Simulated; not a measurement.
# How the atoms of LuPd₃ vibrate

LuPd₃, cubic, space group Pm3̄m (No. 221). The arrows show how the atoms move in two of the vibrations at the zone centre; half a period later all arrows turn round. Modes computed with LDA by linear response (a plane-wave cutoff of 420 eV and 12 × 12 × 12 k-points), at the computed lattice constants.

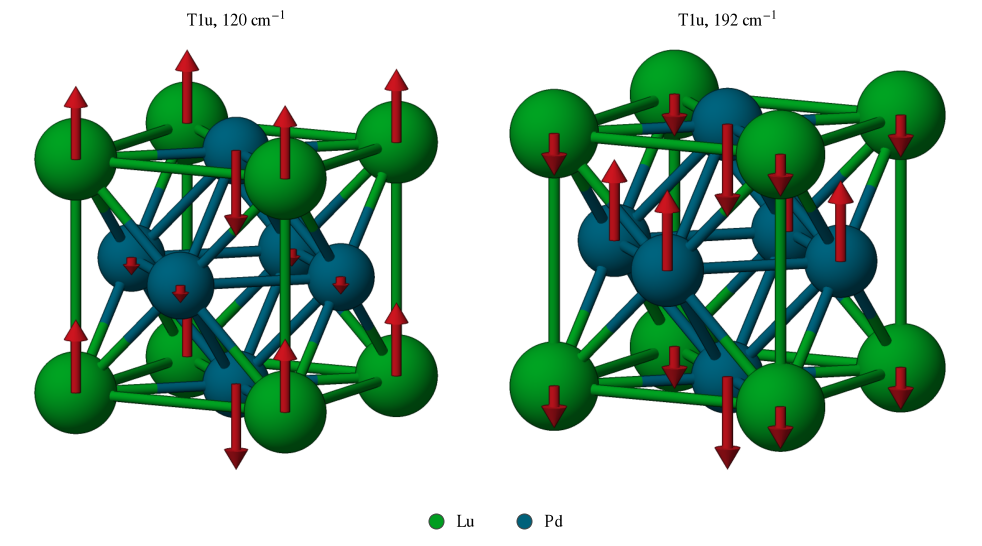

- The T1u mode at 120 cm⁻¹ is threefold, so the motion can also point elsewhere; in it Lu has 53 % of the kinetic energy.
- The T1u mode at 192 cm⁻¹ is threefold, so the motion can also point elsewhere; in it Pd has 88 % of the kinetic energy.

Run time: 4.5 min on 4 threads of Intel Xeon at 2.50GHz (Skylake/Cascade Lake), shared host (DFPT phonons, LDA, LuPd3, 4 atoms, k-mesh 12×12×12, cutoff 420 eV).
